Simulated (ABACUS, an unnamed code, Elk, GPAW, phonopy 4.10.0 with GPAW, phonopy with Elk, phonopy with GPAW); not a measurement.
## AgI (F-43m): modes at Γ in several programs

Wanted: relaxed cell and Γ modes of AgI (F-43m), from more than one program.

Main program and level: GPAW 26.7.0; DFT LDA, scalar-relativistic, plane waves, GPAW PAW setups (first level).

The database entry behind the starting cell differs from later determinations by our own check (about 0.3 % short), so it need not match the best structure at ambient conditions.

## Step 1: The starting structure

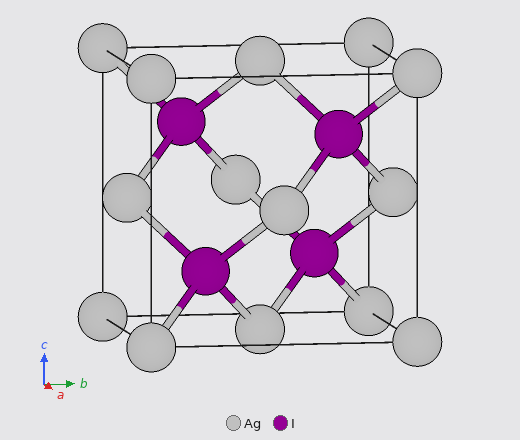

The cell as given, slightly off an axis (silver light grey, iodine purple). This picture shows the conventional cell, with its axes. Bonds to atoms that aren't drawn are left out. Some periodic images of atoms are drawn too.

## Step 2: A first look

A cheap run with smearing and empty bands tells whether the crystal has a gap, which sets the smearing width and the k meshes later on.

This step: DFT LDA, scalar-relativistic, plane waves, PAW; PAW set soft_1 (unnamed code).

File input.yaml:

```yaml
crystal:
  lattice:
    - [-3.2365, 0.0, 3.2365]
    - [0.0, 3.2365, 3.2365]
    - [-3.2365, 3.2365, 0.0]
  atoms:
    - { symbol: Ag, position: [0.0, 0.0, 0.0] }
    - { symbol: I, position: [0.25, 0.25, 0.25] }
kpoints:
  mp_grid: { grid: [6, 6, 6] }
hamiltonian:
  xc: lda
  pseudopotentials: { kind: paw, paw: { folder: soft_1 }, xc_functional: pbe }
scf:
  occupations: { method: gaussian, width: 0.1 }
output:
  forces: true
  stress: true
  eigenvalues: true
```

Launch:

```sh
dft run input.yaml --threads 2 --pin off --max-ram 5120MiB --backend cpu --events-out ev --progress --plain --runs-dir out
```

Numbers of over 12 decimals in the logs are rounded to 6 here.

Log:

```text
Engine: dft, x86_64-unknown-linux-gnu
Pseudopotentials: kind: paw
Pseudopotential: Ag, paw, valence charge 19, recommended cutoff 420 eV (normal), soft_1/Ag.paw
Pseudopotential: I, paw, valence charge 17, recommended cutoff 420 eV (normal), soft_1/I.paw
Functional definition: SPW92
  exchange = slater_x
  correlation = pw_c
Crystal: 2 atoms, lattice volume = 67.804 Å³
Basis set: ecut = 420 eV, 1363 PW (Γ)
Bands: 22, of which v1, the nominal top of the filled ones, is band 18 counted from 1 (17 counted from 0)
Symmetry: 24 space group operations
Space group: F-43m (ITA 216), of the structure as read, at distance tolerance 4.1e-5 Å
k-points: 16 of 216 (time reversal used)
Non-local potential: Ag, projectors of the file, l = 0: 3, l = 1: 2, l = 2: 2, l = 3: 1
Non-local potential: I, projectors of the file, l = 0: 2, l = 1: 2, l = 2: 2, l = 3: 1
[...]
E_ewald      = -3891.008651
  E_core_change = 1.505998  (= ΣΔE_core)
  E_smearing   = -0.000000  (= −TS)
  E_closure    = -0.000000  (closes the sum)
  Σ components = -14814.409853   (vs F -14814.409853, Δ=0.00e0)
--- Forces (eV/Å), atoms counted from 1 ---
  atom   1  Ag     0.00000000    -0.00000000     0.00000000
  atom   2  I      0.00000000     0.00000000    -0.00000000
  max |Σ_I F_I| component: 1.32e-16 eV/Å
--- Stress (GPa, compression-positive) ---
       -2.056605      -0.000000       0.000000
        0.000000      -2.056605       0.000000
        0.000000       0.000000      -2.056605
  P = ⅓ Tr σ = -2.0566 GPa (-20.566 kbar)
--- Band table (eV; the first three rows and the last of 16) ---
  k-point 0: bands = [... 14 lower, 3.5075, 6.6554, 6.6554, 6.6554, 7.7098, 12.2943, 12.2943, 12.2943]
  k-point 1: bands = [... 14 lower, 3.5019, 5.5610, 6.4619, 6.4619, 8.6544, 11.9989, 12.5778, 12.5778]
  k-point 2: bands = [... 14 lower, 3.5148, 4.2665, 6.0930, 6.0930, 9.1842, 12.7476, 12.8230, 12.8230]
  k-point 15: bands = [... 14 lower, 3.7587, 3.7611, 4.5368, 4.9377, 11.0099, 11.0237, 13.8030, 13.9396]
[key lines of the parts left out:]
SCF converged after 8 iterations
Free energy (F): -14814.409853 eV
Fermi energy:    7.187698 eV
```

It took 2.7 s on 2 threads of Intel Xeon Platinum 8375C at 2.90GHz (Ice Lake), shared host; peak memory 0.51 GiB.

Worked out from the results:

- pressure: -2.057 GPa
- gap on the k-mesh: 1.054 eV
- volume per atom: 33.90 Å³

A gap of 1.1 eV opens on this mesh, so the crystal is taken as an insulator; the start stands at -2.1 GPa.

## Step 3: The level's own cell, ABACUS LDA

A level has its own equilibrium cell, which is sought here; levels that aren't relaxed below take the first one's cell. Plane waves with PseudoDojo NC potentials: the basis doesn't move with the atoms and converges with the cutoff.

This step: DFT LDA, scalar-relativistic, plane waves, PseudoDojo norm-conserving pseudopotentials (ABACUS 3.10.1).

File relax.py:

```python
import os
import numpy as np
from ase.io import read, write
import re
import subprocess
from ase.calculators.calculator import Calculator, all_changes
from ase.data import atomic_masses, atomic_numbers
from ase.units import Bohr, GPa
from ase.constraints import FixSymmetry
from ase.optimize import BFGS
from ase.filters import FrechetCellFilter

INPUT = """INPUT_PARAMETERS
calculation scf
basis_type pw
dft_functional lda
ecutwfc 90.0
pseudo_dir ../pseudo
smearing_method gauss
smearing_sigma 0.002
scf_thr 1e-10
scf_nmax 200
mixing_type broyden
mixing_beta 0.5
symmetry 1
cal_force 1
cal_stress 1
"""
KPT = "K_POINTS\n0\nGamma\n6 6 6 0 0 0\n"


class Abacus(Calculator):
    implemented_properties = ['energy', 'free_energy', 'forces', 'stress']

    def calculate(self, atoms=None, properties=None, system_changes=all_changes):
        super().calculate(atoms, properties, system_changes)
        a, d = self.atoms, self.directory
        elements = list(dict.fromkeys(a.symbols))
        stru = 'ATOMIC_SPECIES\n' + ''.join(f'{e} {atomic_masses[atomic_numbers[e]]:.4f} {e}.upf\n' for e in elements)
        stru += f'\nLATTICE_CONSTANT\n{1 / Bohr:.10f}\n\nLATTICE_VECTORS\n' + ''.join('%.10f %.10f %.10f\n' % tuple(v) for v in a.cell)
        stru += '\nATOMIC_POSITIONS\nDirect\n'
        for e in elements:
            x = a.get_scaled_positions(wrap=False)[a.symbols == e]
            stru += f'\n{e}\n0.0\n{len(x)}\n' + ''.join('%.10f %.10f %.10f 1 1 1\n' % tuple(v) for v in x)
        os.makedirs(d, exist_ok=True)
        for name, text in (('INPUT', INPUT), ('KPT', KPT), ('STRU', stru)):
            open(f'{d}/{name}', 'w').write(text)
        subprocess.run('abacus > abacus.out', shell=True, cwd=d, check=True)
        log = open(f'{d}/OUT.ABACUS/running_scf.log').read()
        if 'convergence has not been achieved' in log:
            raise RuntimeError('SCF not converged')
        rows = lambda head, n, k: np.array([l.split()[-3:] for l in log.split(head)[-1].split('\n') if len(l.split()) == k and re.search(r'\d\.\d', l)][:n], float)
        self.results['energy'] = self.results['free_energy'] = float(re.findall(r'!FINAL_ETOT_IS\s+(\S+)', log)[-1])
        self.results['forces'] = rows('TOTAL-FORCE (eV/Angstrom)', len(a), 4)
        if 'TOTAL-STRESS' in log:
            self.results['stress'] = -rows('TOTAL-STRESS (KBAR)', 3, 3).flat[[0, 4, 8, 5, 2, 1]] * 0.1 * GPa


def calculator(label):
    return Abacus(directory=label)

atoms = read('POSCAR')
atoms.set_constraint(FixSymmetry(atoms, symprec=1e-3))
atoms.calc = calculator('relax')
opt = BFGS(FrechetCellFilter(atoms), trajectory='relax.traj')
if not opt.run(fmax=0.002, steps=80):
    raise RuntimeError('relaxation not converged')
print('cell', atoms.cell.cellpar().round(4), 'volume per atom', round(atoms.get_volume() / len(atoms), 4))
```

File POSCAR:

```
Ag I 
 1.0000000000000000
    -3.2364999999999999    0.0000000000000000    3.2364999999999999
     0.0000000000000000    3.2364999999999999    3.2364999999999999
    -3.2364999999999999    3.2364999999999999    0.0000000000000000
 Ag  I  
   1   1
Direct
 -0.0000000000000000  0.0000000000000000 -0.0000000000000000
  0.2500000000000000  0.2500000000000000  0.2500000000000000
```

Launch:

```sh
OMP_NUM_THREADS=2 python relax.py
```

Log:

```text
Info: Local MPI proc number: 1,OpenMP thread number: 2,Total thread number: 2,Local thread limit: 128
Info: Local MPI proc number: 1,OpenMP thread number: 2,Total thread number: 2,Local thread limit: 128
Info: Local MPI proc number: 1,OpenMP thread number: 2,Total thread number: 2,Local thread limit: 128
Info: Local MPI proc number: 1,OpenMP thread number: 2,Total thread number: 2,Local thread limit: 128
Info: Local MPI proc number: 1,OpenMP thread number: 2,Total thread number: 2,Local thread limit: 128
```

The run was cut off at its time limit.

The time allotted to this level ran out, so this level gives no phonons.

## Step 4: Relaxing the cell, GPAW LDA

A level has its own equilibrium cell, which is sought here; levels that aren't relaxed below take the first one's cell. Plane waves don't move with the atoms and converge with the cutoff; the PAW setups add fixed atomic parts.

This step: DFT LDA, scalar-relativistic, plane waves, GPAW PAW setups (GPAW 26.7.0).

File relax.py:

```python
import os
import numpy as np
from ase.io import read, write
from gpaw import GPAW, PW, FermiDirac
from ase.constraints import FixSymmetry
from ase.optimize import BFGS
from ase.filters import FrechetCellFilter

def calculator(label):
    return GPAW(mode=PW(650), xc='LDA', kpts={'size': (6, 6, 6), 'gamma': True}, occupations=FermiDirac(0.01),
                convergence={'forces': 1e-4, 'density': 1e-7}, maxiter=200, txt=label + '.txt')

atoms = read('POSCAR')
atoms.set_constraint(FixSymmetry(atoms, symprec=1e-3))
atoms.calc = calculator('relax')
opt = BFGS(FrechetCellFilter(atoms), trajectory='relax.traj')
if not opt.run(fmax=0.002, steps=80):
    raise RuntimeError('relaxation not converged')
print('cell', atoms.cell.cellpar().round(4), 'volume per atom', round(atoms.get_volume() / len(atoms), 4))
```

POSCAR is that of step 3.

Launch:

```sh
mpirun -n 2 gpaw python relax.py
```

Log:

```text
[clock times left out]
Step          Energy          fmax
BFGS:    0       -6.190077        0.369554
BFGS:    1       -6.195455        0.313231
BFGS:    2       -6.208149        0.029371
BFGS:    3       -6.208267        0.002023
BFGS:    4       -6.208266        0.000013
cell [ 4.5038  4.5038  4.5038 60.     60.     60.    ] volume per atom 32.2995
cell [ 4.5038  4.5038  4.5038 60.     60.     60.    ] volume per atom 32.2995
```

Step by step:

| step | energy less that of the first step (eV) | volume (Å³) |
| --- | --- | --- |
| 1 | 0.0000 | 67.80 |
| 2 | -0.0054 | 67.27 |
| 3 | -0.0181 | 64.37 |
| 4 | -0.0182 | 64.61 |
| 5 | -0.0182 | 64.60 |

| conventional cell, symmetrised | before | after | change |
| --- | --- | --- | --- |
| a (Å) | 6.473 | 6.369 | -1.6 % |
| b (Å) | 6.473 | 6.369 | -1.6 % |
| c (Å) | 6.473 | 6.369 | -1.6 % |
| volume (Å³/atom) | 33.90 | 32.30 | -4.7 % |

The relaxed structure:

```xyz
2
Lattice="-3.1847 0.0000 3.1847 0.0000 3.1847 3.1847 -3.1847 3.1847 0.0000" Properties=species:S:1:pos:R:3 pbc="T T T"
Ag    0.0000    0.0000    0.0000
I    -1.5923    1.5923    1.5923
```

Worked out from the results:

* volume per atom: 32.30 Å³

The cutoff is raised for this step, since the stress converges more slowly than the forces and a low one would shrink the cell.

## Step 5: Displaced cells, GPAW LDA (own cell)

At the zone centre all cells move alike, so single atoms of the unit cell are moved, by 0.03 Å along the few directions that symmetry leaves unlike.

File forces.py:

```python
import os
import numpy as np
from ase.io import read, write
from gpaw import GPAW, PW, FermiDirac
from glob import glob
from ase.parallel import parprint, world

def calculator(label):
    return GPAW(mode=PW(600), xc='LDA', kpts={'size': (6, 6, 6), 'gamma': True}, occupations=FermiDirac(0.01),
                convergence={'forces': 1e-4, 'density': 1e-7}, maxiter=200, txt=label + '.txt')

forces = []
for name in sorted(glob('POSCAR-*')):
    atoms = read(name, format='vasp')
    atoms.calc = calculator(name.replace('POSCAR', 'disp'))
    forces.append(atoms.get_forces())
    parprint(name, 'energy', round(atoms.get_potential_energy(), 6), 'eV  largest force', round(float(abs(forces[-1]).max()), 5), 'eV/A', flush=True)
if world.rank == 0:
    np.save('forces.npy', np.array(forces))
```

File POSCAR:

```
Ag I 
 1.0000000000000000
    -3.1846745000000007    0.0000000000000000    3.1846744999999994
     0.0000000000000000    3.1846744999999999    3.1846744999999999
    -3.1846745000000007    3.1846744999999985    0.0000000000000000
 Ag  I  
   1   1
Direct
 -0.0000000000000000  0.0000000000000000 -0.0000000000000000
  0.2500000000000001  0.2500000000000001  0.2499999999999999
```

File displace.py:

```python
import phonopy
from phonopy.interface.calculator import read_crystal_structure, write_supercells_with_displacements

cell, info = read_crystal_structure('POSCAR', interface_mode='vasp')
ph = phonopy.Phonopy(cell, supercell_matrix=[1, 1, 1], primitive_matrix='P')
ph.generate_displacements(distance=0.03)
write_supercells_with_displacements('vasp', ph.supercell, ph.supercells_with_displacements)
ph.save('phonopy_disp.yaml')
print(len(ph.supercells_with_displacements), 'displaced supercells of', len(ph.supercell), 'atoms')
```

Launch:

```sh
python displace.py
mpirun -n 2 gpaw python forces.py
```

Log:

```text
POSCAR-001 energy -6.20644 eV  largest force 0.06336 eV/A
POSCAR-002 energy -6.20644 eV  largest force 0.06336 eV/A
```

Worked out from the results:

```yaml
net_force_left_over_by_displaced_cell: 0, 0 eV/Å
```

The largest force component is 0.063 eV/Å.

## Step 6: Force constants by phonopy, GPAW LDA (own cell)

Forces over shifts give the constants, symmetry fills in the rest, and the drift of the forces is removed so that the acoustic modes vanish at Γ.

File phonons.py:

```python
import numpy as np
import phonopy

ph = phonopy.load('phonopy_disp.yaml', produce_fc=False, is_nac=False)
f = np.load('forces.npy')
ph.forces = f - f.mean(axis=1, keepdims=True)
ph.produce_force_constants()
ph.symmetrize_force_constants()
ph.run_qpoints([[0, 0, 0]])
print('THz', np.round(ph.qpoints.frequencies[0], 3))
ph.set_irreps([0, 0, 0], degeneracy_tolerance=0.05)
ph.show_irreps()
```

Launch:

```sh
python phonons.py
```

Log:

```text
THz [-0.    -0.     0.     3.538  3.538  3.538]

-------------------------------
  Irreducible representations
-------------------------------
q-point: [0. 0. 0.]
Point group: -43m
Point group at q-point: -43m

Original rotation matrices:

     1         2         3         4         5         6
 --------  --------  --------  --------  --------  --------
  1  0  0  -1 -1 -1   0  1  0   0  0  1   0  0  1   1  0  0
  0  1  0   0  0  1   1  0  0  -1 -1 -1  -1 -1 -1   0  1  0
  0  0  1   1  0  0  -1 -1 -1   0  1  0   1  0  0  -1 -1 -1

     7         8         9        10        11        12
 --------  --------  --------  --------  --------  --------
 -1 -1 -1   0  1  0   0  0  1   1  0  0  -1 -1 -1   0  1  0
  0  0  1   1  0  0   0  1  0   0  0  1   1  0  0  -1 -1 -1
  0  1  0   0  0  1  -1 -1 -1   0  1  0   0  0  1   1  0  0

    13        14        15        16        17        18
 --------  --------  --------  --------  --------  --------
  1  0  0  -1 -1 -1   0  1  0   0  0  1  -1 -1 -1   0  1  0
 -1 -1 -1   0  1  0   0  0  1   1  0  0   0  1  0   0  0  1
  0  1  0   0  0  1   1  0  0  -1 -1 -1   1  0  0  -1 -1 -1

    19        20        21        22        23        24
 --------  --------  --------  --------  --------  --------
  0  0  1   1  0  0   0  1  0   0  0  1   1  0  0  -1 -1 -1
  1  0  0  -1 -1 -1  -1 -1 -1   0  1  0   0  0  1   1  0  0
  0  1  0   0  0  1   0  0  1   1  0  0  -1 -1 -1   0  1  0

Transformation matrix:

-0.500  0.000 -0.500
 0.000  0.500  0.500
 0.500  0.500  0.000

Rotation matrices after transformation matrix:

     E        S4        C2        S4        C2        sgd
 --------  --------  --------  --------  --------  --------
  1  0  0   0  1  0  -1  0  0   0 -1  0   1  0  0   0  1  0
  0  1  0  -1  0  0   0 -1  0   1  0  0   0 -1  0   1  0  0
  0  0  1   0  0 -1   0  0  1   0  0 -1   0  0 -1   0  0  1

    C2        sgd       C3        sgd       C3        S4
 --------  --------  --------  --------  --------  --------
 -1  0  0   0 -1  0   0  0  1   0  0 -1   0  0  1   0  0 -1
  0  1  0  -1  0  0   1  0  0   0  1  0  -1  0  0   0 -1  0
  0  0 -1   0  0  1   0  1  0  -1  0  0   0 -1  0   1  0  0

    C3        sgd       C3        S4        C3        S4
 --------  --------  --------  --------  --------  --------
  0  0 -1   0  0  1   0  0 -1   0  0  1   0  1  0  -1  0  0
  1  0  0   0  1  0  -1  0  0   0 -1  0   0  0  1   0  0 -1
  0 -1  0   1  0  0   0  1  0  -1  0  0   1  0  0   0  1  0

    C3        sgd       C3        sgd       C3        S4
 --------  --------  --------  --------  --------  --------
  0 -1  0   1  0  0   0 -1  0   1  0  0   0  1  0  -1  0  0
  0  0  1   0  0 -1   0  0 -1   0  0  1   0  0 -1   0  0  1
 -1  0  0   0 -1  0   1  0  0   0  1  0  -1  0  0   0 -1  0

Character table:

  1 (  -0.000): T2
    ( 3,   0.0) ( 1, 180.0) ( 1, 180.0) ( 1, 180.0) ( 1, 180.0) ( 1,   0.0)
    ( 1, 180.0) ( 1,   0.0) ( 0,   0.0) ( 1,   0.0) ( 0,   0.0) ( 1, 180.0)
    ( 0,   0.0) ( 1,   0.0) ( 0,   0.0) ( 1, 180.0) ( 0,   0.0) ( 1, 180.0)
    ( 0,   0.0) ( 1,   0.0) ( 0,   0.0) ( 1,   0.0) ( 0,   0.0) ( 1, 180.0)

  4 (   3.538): T2
    ( 3,   0.0) ( 1, 180.0) ( 1, 180.0) ( 1, 180.0) ( 1, 180.0) ( 1,   0.0)
    ( 1, 180.0) ( 1,   0.0) ( 0,   0.0) ( 1,   0.0) ( 0,   0.0) ( 1, 180.0)
    ( 0,   0.0) ( 1,   0.0) ( 0,   0.0) ( 1, 180.0) ( 0,   0.0) ( 1, 180.0)
    ( 0,   0.0) ( 1,   0.0) ( 0,   0.0) ( 1,   0.0) ( 0,   0.0) ( 1, 180.0)
```

Worked out from the results:

| Item | Value |
| --- | --- |
| highest optical zone-centre mode (no LO-TO term) | 118.0 cm⁻¹ |
| lowest optical zone-centre mode | 118.0 cm⁻¹ |

No LO-TO term; unit eigenvectors of the mass-weighted matrix. Modes at Γ, with each element's share of the kinetic energy:

| mode | frequency (cm⁻¹) | symmetry | Ag % | I % |
| --- | --- | --- | --- | --- |
| 1 | 0.0 | T2 | 46 | 54 |
| 2 | 0.0 | T2 | 46 | 54 |
| 3 | 0.0 | T2 | 46 | 54 |
| 4 | 118.0 | T2 | 54 | 46 |
| 5 | 118.0 | T2 | 54 | 46 |
| 6 | 118.0 | T2 | 54 | 46 |

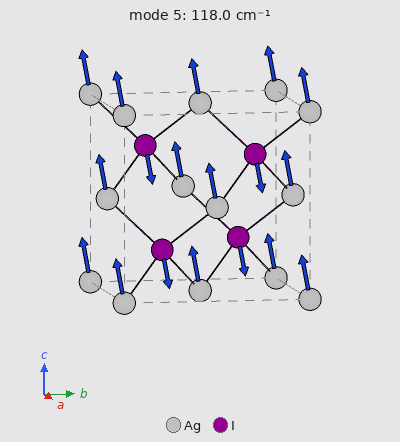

Displacement patterns of mode 5 at Γ; arrows are exaggerated. Bonds to atoms that aren't drawn are left out. Some periodic images of atoms are drawn too.

The lowest optical mode at Γ lies at 118 cm⁻¹.

## Step 7: Forces on displaced atoms, Elk LDA

An all-electron basis needs no pseudopotential; its forces carry a basis error. Each shift is made both ways, which removes forces left at rest.

This step: DFT LDA, all-electron LAPW, scalar-relativistic valence (Elk 11.2.3 (patched)).

File forces.py:

```python
import os
import numpy as np
from ase.io import read, write
from ase.calculators.elk import ELK, ElkProfile
from glob import glob

def calculator(label):
    return ELK(profile=ElkProfile(command='elk', sppath=os.path.abspath('species') + '/'), directory=label, tasks=[0], xctype=3, ngridk=np.array((6, 6, 6)),
               rgkmax=7.5, gmaxvr=14.0, lmaxo=8, lmaxapw=10, stype=3, swidth=0.00037, epspot=1e-8, epsengy=1e-6, maxscl=200, mixtype=3, nempty=6)

forces = []
for name in sorted(glob('POSCAR-*')):
    atoms = read(name, format='vasp')
    atoms.calc = calculator(name.replace('POSCAR', 'disp'))
    forces.append(atoms.get_forces())
    print(name, 'energy', round(atoms.get_potential_energy(), 6), 'eV  largest force', round(float(abs(forces[-1]).max()), 5), 'eV/A', flush=True)
np.save('forces.npy', np.array(forces))
```

POSCAR is that of step 5.

displace.py: that of step 5 with these lines changed.

```diff
@@ -5,3 +5,3 @@
 ph = phonopy.Phonopy(cell, supercell_matrix=[1, 1, 1], primitive_matrix='P')
-ph.generate_displacements(distance=0.03)
+ph.generate_displacements(distance=0.03, is_plusminus=True)
 write_supercells_with_displacements('vasp', ph.supercell, ph.supercells_with_displacements)
```

Launch:

```sh
python displace.py
OMP_NUM_THREADS=2 python forces.py
```

Log:

```text
POSCAR-001 energy -338121.642421 eV  largest force 0.06716 eV/A
POSCAR-002 energy -338121.64247 eV  largest force 0.06435 eV/A
POSCAR-003 energy -338121.64247 eV  largest force 0.06435 eV/A
POSCAR-004 energy -338121.642421 eV  largest force 0.06716 eV/A
```

Numbers from this step:

| Quantity | Value |
| --- | --- |
| net force left over, by displaced cell | 0, 0, 0, 0 eV/Å |

The largest force component is 0.067 eV/Å.

[end of part 1 of 2]

[Host names and launcher messages were left out of these logs when they were recorded.]

[Logs are printed without paths, hosts, clocks, repeated set-up lines and the standing remarks that a program may print on its own settings, such as how far it seeks lower states.]

[Hosts, paths, dates, database ids (printed as entryN), source tags and the programs' standing remarks are cut or masked in the printed files.]
